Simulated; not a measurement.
# Ir: geometry relaxation (part 1 of 2)

Ir (4 atoms in the cell), computed with DFT PBE, scalar-relativistic, plane waves, PAW, no spin polarisation.

The structure was made by swapping elements on the sites of another compound; it need not be a known phase. It belongs to a series of runs on one base structure; here: Co -> Ir on all its sites, cell and atoms relaxed.

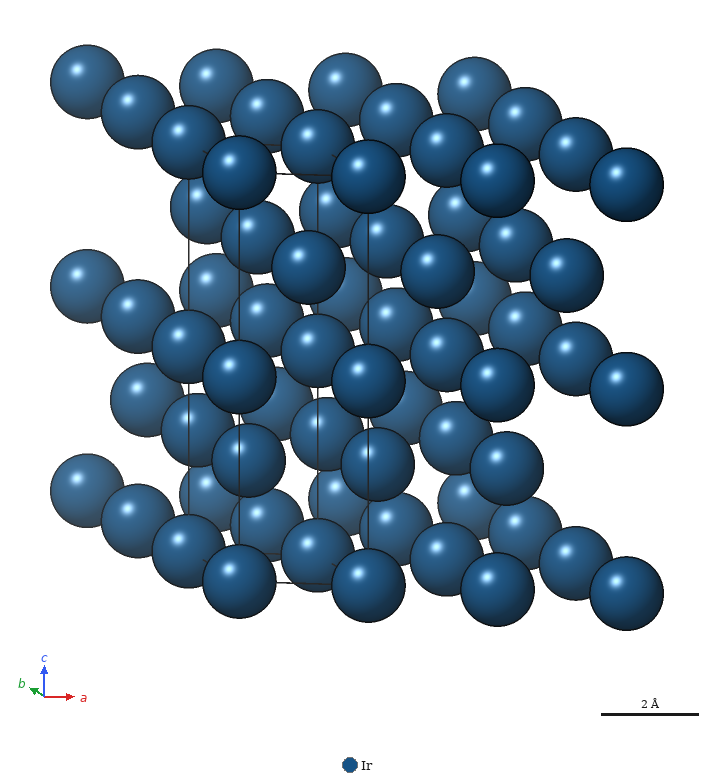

Fig. 1: The starting structure (spheres-only view of the cell of the calculation, repeated 3 × 3 × 1, seen slightly off an axis).

**Results in brief**

```tsv
quantity	value
outcome	converged
space group (tolerance 0.01 Å)	P6₃/mmc (194)
electrons treated	68
free energy	−47741.1027 eV
Fermi energy	24.964 eV
gap on the k-point mesh	none (metallic)
pressure	−0.26 GPa
final volume	58.14 Å³
largest force (length of the vector) at the end	under 0.001 eV/Å
final cell	a = 2.743 Å, b = 2.743 Å, c = 8.924 Å, α = 90.00°, β = 90.00°, γ = 120.00°
hardware	1 thread of Arm Neoverse V2, 24 GiB of memory available, shared host
wall time	18 s
peak memory	0.35 GiB
```

**Notes**

Spin–orbit coupling is left out, which matters for Ir.

**The input**
```yaml
crystal:
  lattice:
    - [2.6877098022, 0.0, 0.0]
    - [-1.3438549011, 2.3276249667, 0.0]
    - [0.0, 0.0, 8.7303467939]
  atoms:
    - { symbol: Ir, position: [0.0, 0.0, 0.0] }
    - { symbol: Ir, position: [0.3333333333, 0.6666666667, 0.25] }
    - { symbol: Ir, position: [0.0, 0.0, 0.5] }
    - { symbol: Ir, position: [0.6666666667, 0.3333333333, 0.75] }
basis:
  ecutwfc: 420
kpoints:
  mp_grid: { grid: [12, 12, 2] }
hamiltonian:
  xc: pbe
scf:
  occupations: { method: gaussian, width: 0.1 }
output:
  forces: true
  stress: true
  eigenvalues: true
relax:
  adjacent_minimum: "off"
  f_tol: 0.05
  max_steps: 60
  cell: { stress_tol: 0.5 }
```

Launched with:
```bash
dft run input.yaml --threads 1 --pin off --max-ram 2560MiB --backend cpu --events-out ev --progress --plain --runs-dir out
```

**The program's output**
```
Engine: dft, aarch64-unknown-linux-gnu
Pseudopotentials: kind: paw
Pseudopotential: Ir, paw, valence charge 17, recommended cutoff 420 eV (normal), Ir.paw
Functional definition: PBE
  parameter kappa = 0.804
  parameter beta = 0.06672455060314922
  exchange = pbe_x(kappa = kappa, mu = beta*pi^2/3)
  correlation = pbe_c(beta = beta)
Crystal: 4 atoms, lattice volume = 54.617 Å³
Basis set: ecut = 420 eV, 1091 PW (Γ), exchange–correlation on 36×36×120 points (8 copies of the dense FFT grid, shifted against one another)
Bands: 41, of which v1, the nominal top of the filled ones, is band 34 counted from 1 (33 counted from 0)
Symmetry: 24 space group operations
Space group: P63/mmc (ITA 194), of the structure as read, at distance tolerance 3.8e-5 Å
k-points: 38 of 288
Non-local potential: Ir, projectors of the file, l = 0: 3, l = 1: 2, l = 2: 2, l = 3: 1
PAW form: soft (Blöchl's): semilocal exchange-correlation on the pseudo side does not see the compensation charge
PAW one-centre angular grid: Ir, 590 points (default); XC on 64 Gauss nodes
Initial density: superposition of atomic densities (neutral atoms: chi_scale 0, normalization atom), corrected by the library's trained network
Initial wavefunctions: pseudopotential atomic-orbital guess
Functional: x = pbe(κ = 0.804, μ = 0.2195149727645171), c = pbe(β = 0.06672455060314922)
SCF iter   1: F=—  HF=-47740.840669 eV  |F-HF|=—  |Δ(HF+E_count)|=         —  Δρ=8.34e-3  dr2=1.02e-2  ethr=1.77e-3  ⟨swp⟩=5.8  Hψ=5335  notcnv=0  defer=5
preconditioner: auto → Kerker (q_TF=auto, 2.830 Å⁻¹)  [metal: Δε(μ)=0.052 eV  Ē_g=7.572 eV  σ=0.100 eV  W_gap=0.28  n_scr=24 (ndim 8)  ℏωp=30.1 eV  f_vac=0.000  D(μ)=2.90/eV (n_scr^D=38)]
SCF iter   2: F=—  HF=-47740.844988 eV  |F-HF|=—  |Δ(HF+E_count)|=   4.32e-3  Δρ=4.67e-3  dr2=3.49e-3  ethr=1.51e-5  ⟨swp⟩=2.0  Hψ=2298  notcnv=0  defer=5
SCF iter   3: F=—  HF=-47740.846510 eV  |F-HF|=—  |Δ(HF+E_count)|=   1.52e-3  Δρ=4.03e-4  dr2=6.38e-5  ethr=5.13e-6  ⟨swp⟩=2.3  Hψ=2085  notcnv=0  defer=5
SCF iter   4: F=—  HF=-47740.846446 eV  |F-HF|=—  |Δ(HF+E_count)|=   6.39e-5  Δρ=7.56e-5  dr2=4.73e-6  ethr=9.39e-8  ⟨swp⟩=2.4  Hψ=2359  notcnv=0  defer=5
SCF iter   5: F=—  HF=-47740.846446 eV  |F-HF|=—  |Δ(HF+E_count)|=   5.49e-7  Δρ=2.25e-5  dr2=4.39e-7  ethr=6.95e-9  ⟨swp⟩=1.5  Hψ=1786  notcnv=0  defer=5
SCF iter   6: F=-47740.846445 eV  HF=-47740.846445 eV  |F-HF|=8.93e-9  |Δ(HF+E_count)|=   4.88e-8  Δρ=4.32e-6  dr2=1.43e-8  ethr=1.47e-10  ⟨swp⟩=6.4  Hψ=5542  notcnv=0
SCF 1 converged in 6 iterations: F = -47740.846445 eV  dr2 = 1.43e-8
  greatest PAW one-centre occupation: 1.000 electrons in one spin orbital (limit 2), on the Ir atom at site 3 (counted from 0), in its partial waves of l = 0
relax step   1: F+E_penalty+E_count = -47740.84644549 eV  Δ(F+E_penalty+E_count) = +0.000e0 eV  max|allowed force component| = 7.864e-17 eV/Å  Δτ_max = 0.0000 Å  P = +25.086 GPa  Ω = 54.617 Å³  (6 SCF iters, dr2 threshold 1.00e-7 eV, accepted)
Crystal: 4 atoms, lattice volume = 62.751 Å³
Basis set: ecut = 420 eV, 1243 PW (Γ), exchange–correlation on 36×36×120 points (8 copies of the dense FFT grid, shifted against one another)
Initial density: handed on by an earlier stage of this run
Initial wavefunctions: those handed on with the density
iter 1 solved again at ethr=2.91e-5 eV; its pass at ethr=3.10e-3 eV (dr2=1.98e-2 eV) is discarded
SCF iter   1: F=—  HF=-47740.758913 eV  |F-HF|=—  |Δ(HF+E_count)|=         —  Δρ=6.80e-3  dr2=2.07e-2  ethr=2.91e-5  ⟨swp⟩=1.2  Hψ=6740  notcnv=0
preconditioner: auto → Kerker (q_TF=auto, 2.765 Å⁻¹)  [metal: Δε(μ)=0.020 eV  Ē_g=6.313 eV  σ=0.100 eV  W_gap=0.11  n_scr=26 (ndim 8)  ℏωp=28.1 eV  f_vac=0.000  D(μ)=4.11/eV (n_scr^D=52)]
SCF iter   2: F=—  HF=-47740.756560 eV  |F-HF|=—  |Δ(HF+E_count)|=   2.35e-3  Δρ=3.89e-3  dr2=6.16e-3  ethr=2.91e-5  ⟨swp⟩=1.2  Hψ=1658  notcnv=0
SCF iter   3: F=—  HF=-47740.756152 eV  |F-HF|=—  |Δ(HF+E_count)|=   4.08e-4  Δρ=4.46e-4  dr2=5.78e-5  ethr=9.06e-6  ⟨swp⟩=2.0  Hψ=2200  notcnv=0
SCF iter   4: F=—  HF=-47740.756149 eV  |F-HF|=—  |Δ(HF+E_count)|=   2.77e-6  Δρ=7.34e-5  dr2=3.53e-6  ethr=8.51e-8  ⟨swp⟩=2.8  Hψ=2974  notcnv=0
iter 5 did not close the SCF: its close was put off for the readings that it lacked (scf_convergence_deferred on its scf_iter line)
SCF iter   5: F=-47740.756149 eV  HF=-47740.756149 eV  |F-HF|=2.06e-7  |Δ(HF+E_count)|=   3.72e-7  Δρ=1.86e-5  dr2=3.16e-7  ethr=5.20e-9  ⟨swp⟩=2.3  Hψ=2421  notcnv=0
SCF iter   6: F=-47740.756149 eV  HF=-47740.756149 eV  |F-HF|=1.25e-8  |Δ(HF+E_count)|=   5.84e-8  Δρ=4.28e-6  dr2=1.92e-8  ethr=4.65e-10  ⟨swp⟩=2.0  Hψ=5170  notcnv=0
SCF 2 converged in 6 iterations: F = -47740.756149 eV  dr2 = 1.92e-8
  greatest PAW one-centre occupation: 1.000 electrons in one spin orbital (limit 2), on the Ir atom at site 0 (counted from 0), in its partial waves of l = 0
relax step   2: F+E_penalty+E_count = -47740.75614888 eV  Δ(F+E_penalty+E_count) = +9.030e-2 eV  max|allowed force component| = 9.252e-17 eV/Å  Δτ_max = 0.0000 Å  P = -21.870 GPa  Ω = 62.751 Å³  energy of the carried Pulay correction = -4.703e-3 eV  (6 SCF iters, dr2 threshold 4.00e-7 eV, rejected (line search))
Crystal: 4 atoms, lattice volume = 58.403 Å³
Basis set: ecut = 420 eV, 1151 PW (Γ), exchange–correlation on 36×36×120 points (8 copies of the dense FFT grid, shifted against one another)
iter 1 solved again at ethr=8.62e-6 eV; its pass at ethr=3.10e-3 eV (dr2=5.86e-3 eV) is discarded
SCF iter   1: F=—  HF=-47741.101124 eV  |F-HF|=—  |Δ(HF+E_count)|=         —  Δρ=3.86e-3  dr2=6.35e-3  ethr=8.62e-6  ⟨swp⟩=2.4  Hψ=7660  notcnv=0
preconditioner: auto → Kerker (q_TF=auto, 2.798 Å⁻¹)  [metal: Δε(μ)=0.050 eV  Ē_g=6.940 eV  σ=0.100 eV  W_gap=0.27  n_scr=24 (ndim 8)  ℏωp=29.2 eV  f_vac=0.000  D(μ)=3.45/eV (n_scr^D=38)]
SCF iter   2: F=—  HF=-47741.099941 eV  |F-HF|=—  |Δ(HF+E_count)|=   1.18e-3  Δρ=2.15e-3  dr2=1.78e-3  ethr=8.62e-6  ⟨swp⟩=2.1  Hψ=2230  notcnv=0
SCF iter   3: F=—  HF=-47741.099646 eV  |F-HF|=—  |Δ(HF+E_count)|=   2.95e-4  Δρ=2.41e-4  dr2=1.28e-5  ethr=2.62e-6  ⟨swp⟩=2.0  Hψ=2227  notcnv=0
SCF iter   4: F=—  HF=-47741.099588 eV  |F-HF|=—  |Δ(HF+E_count)|=   5.81e-5  Δρ=3.07e-5  dr2=3.81e-7  ethr=1.88e-8  ⟨swp⟩=2.4  Hψ=2716  notcnv=0
SCF iter   5: F=—  HF=-47741.099584 eV  |F-HF|=—  |Δ(HF+E_count)|=   3.36e-6  Δρ=5.59e-6  dr2=1.82e-8  ethr=5.60e-10  ⟨swp⟩=2.2  Hψ=2340  notcnv=0
SCF iter   6: F=-47741.099584 eV  HF=-47741.099584 eV  |F-HF|=4.87e-10  |Δ(HF+E_count)|=   3.50e-9  Δρ=1.40e-6  dr2=1.22e-9  ethr=5.88e-12  ⟨swp⟩=4.0  Hψ=4987  notcnv=0
SCF 3 converged in 6 iterations: F = -47741.099584 eV  dr2 = 1.22e-9
relax step   3: F+E_penalty+E_count = -47741.09958417 eV  Δ(F+E_penalty+E_count) = -2.531e-1 eV  max|allowed force component| = 2.197e-16 eV/Å  Δτ_max = 0.0000 Å  P = -1.730 GPa  Ω = 58.403 Å³  energy of the carried Pulay correction = -2.274e-3 eV  (6 SCF iters, accepted)
Crystal: 4 atoms, lattice volume = 58.143 Å³
iter 1 solved again at ethr=1.62e-8 eV; its pass at ethr=3.10e-3 eV (dr2=1.10e-5 eV) is discarded
SCF iter   1: F=—  HF=-47741.101378 eV  |F-HF|=—  |Δ(HF+E_count)|=         —  Δρ=2.12e-4  dr2=1.71e-5  ethr=1.62e-8  ⟨swp⟩=3.1  Hψ=7640  notcnv=0
preconditioner: auto → Kerker (q_TF=auto, 2.800 Å⁻¹)  [metal: Δε(μ)=0.050 eV  Ē_g=6.974 eV  σ=0.100 eV  W_gap=0.27  n_scr=24 (ndim 8)  ℏωp=29.2 eV  f_vac=0.000  D(μ)=3.45/eV (n_scr^D=38)]
SCF iter   2: F=—  HF=-47741.101314 eV  |F-HF|=—  |Δ(HF+E_count)|=   6.37e-5  Δρ=1.21e-4  dr2=5.09e-6  ethr=1.62e-8  ⟨swp⟩=2.6  Hψ=2256  notcnv=0
iter 3 did not close the SCF: its close was put off for the readings that it lacked (scf_convergence_deferred on its scf_iter line)
SCF iter   3: F=-47741.101314 eV  HF=-47741.101314 eV  |F-HF|=2.95e-9  |Δ(HF+E_count)|=   2.63e-7  Δρ=1.29e-5  dr2=4.75e-8  ethr=7.49e-9  ⟨swp⟩=2.0  Hψ=2229  notcnv=0
iter 4 did not close the SCF: its close was put off for the readings that it lacked (scf_convergence_deferred on its scf_iter line)
SCF iter   4: F=-47741.101314 eV  HF=-47741.101314 eV  |F-HF|=1.05e-9  |Δ(HF+E_count)|=   6.47e-9  Δρ=1.95e-6  dr2=2.54e-9  ethr=6.99e-11  ⟨swp⟩=2.4  Hψ=2766  notcnv=0
iter 5 did not close the SCF: its close was put off for the readings that it lacked (scf_convergence_deferred on its scf_iter line)
SCF iter   5: F=-47741.101314 eV  HF=-47741.101314 eV  |F-HF|=7.28e-11  |Δ(HF+E_count)|=  1.31e-10  Δρ=3.86e-7  dr2=1.43e-10  ethr=3.73e-12  ⟨swp⟩=2.3  Hψ=2364  notcnv=0
SCF iter   6: F=-47741.101314 eV  HF=-47741.101314 eV  |F-HF|=1.46e-11  |Δ(HF+E_count)|=  4.37e-11  Δρ=1.02e-7  dr2=8.12e-12  ethr=1.00e-12  ⟨swp⟩=1.0  Hψ=3268  notcnv=0
SCF 4 converged in 6 iterations: F = -47741.101314 eV  dr2 = 8.12e-12
relax step   4: F+E_penalty+E_count = -47741.10131402 eV  Δ(F+E_penalty+E_count) = -1.730e-3 eV  max|allowed force component| = 7.401e-17 eV/Å  Δτ_max = 0.0000 Å  P = -0.208 GPa  Ω = 58.143 Å³  energy of the carried Pulay correction = -2.123e-3 eV  (6 SCF iters, dr2 threshold 4.00e-7 eV, accepted)
Basis set: ecut = 420 eV, 1151 PW (Γ), exchange–correlation on 40×40×120 points (8 copies of the dense FFT grid, shifted against one another)
Initial wavefunctions: pseudopotential atomic-orbital guess (no wavefunctions were taken with the density)
iter 1 solved again at ethr=3.69e-8 eV; its pass at ethr=3.10e-3 eV (dr2=2.51e-5 eV) is discarded
SCF iter   1: F=—  HF=-47741.102579 eV  |F-HF|=—  |Δ(HF+E_count)|=         —  Δρ=4.91e-4  dr2=5.53e-6  ethr=3.69e-8  ⟨swp⟩=3.3  Hψ=8939  notcnv=0
preconditioner: auto → Kerker (q_TF=auto, 2.800 Å⁻¹)  [metal: Δε(μ)=0.050 eV  Ē_g=6.974 eV  σ=0.100 eV  W_gap=0.26  n_scr=24 (ndim 8)  ℏωp=29.2 eV  f_vac=0.000  D(μ)=3.45/eV (n_scr^D=38)]
SCF iter   2: F=—  HF=-47741.102693 eV  |F-HF|=—  |Δ(HF+E_count)|=   1.15e-4  Δρ=2.51e-4  dr2=1.45e-6  ethr=8.14e-9  ⟨swp⟩=1.0  Hψ=1558  notcnv=0
iter 3 did not close the SCF: its close was put off for the readings that it lacked (scf_convergence_deferred on its scf_iter line)
SCF iter   3: F=-47741.102749 eV  HF=-47741.102749 eV  |F-HF|=1.35e-9  |Δ(HF+E_count)|=   5.57e-5  Δρ=3.78e-6  dr2=2.12e-9  ethr=2.13e-9  ⟨swp⟩=3.0  Hψ=2855  notcnv=0
iter 4 did not close the SCF: its close was put off for the readings that it lacked (scf_convergence_deferred on its scf_iter line)
SCF iter   4: F=-47741.102749 eV  HF=-47741.102749 eV  |F-HF|=2.91e-11  |Δ(HF+E_count)|=   1.72e-9  Δρ=6.20e-7  dr2=9.91e-11  ethr=3.12e-12  ⟨swp⟩=2.0  Hψ=2277  notcnv=0
iter 5 did not close the SCF: its close was put off for the readings that it lacked (scf_convergence_deferred on its scf_iter line)
SCF iter   5: F=-47741.102749 eV  HF=-47741.102749 eV  |F-HF|=7.28e-12  |Δ(HF+E_count)|=  2.18e-11  Δρ=1.44e-7  dr2=7.80e-12  ethr=1.00e-12  ⟨swp⟩=1.0  Hψ=1558  notcnv=0
iter 6 did not close the SCF: its close was put off for the readings that it lacked (scf_convergence_deferred on its scf_iter line)
SCF iter   6: F=-47741.102749 eV  HF=-47741.102749 eV  |F-HF|=0.00e0  |Δ(HF+E_count)|=  2.18e-11  Δρ=1.80e-8  dr2=1.22e-13  ethr=1.00e-12  ⟨swp⟩=1.0  Hψ=1558  notcnv=0
SCF iter   7: F=-47741.102749 eV  HF=-47741.102749 eV  |F-HF|=1.46e-11  |Δ(HF+E_count)|=  2.18e-11  Δρ=5.23e-9  dr2=1.25e-14  ethr=1.00e-12  ⟨swp⟩=1.0  Hψ=3268  notcnv=0
SCF 5 converged in 7 iterations: F = -47741.102749 eV  dr2 = 1.25e-14
relax step   5: F+E_penalty+E_count = -47741.10274906 eV  Δ(F+E_penalty+E_count) = -1.435e-3 eV  max|allowed force component| = 5.320e-17 eV/Å  Δτ_max = 0.0000 Å  P = -0.260 GPa  Ω = 58.143 Å³  stress off target by 2.74e-1 GPa  SCF on the basis re-selected at this cell (its energy is not comparable with the rows above)  (7 SCF iters)
```
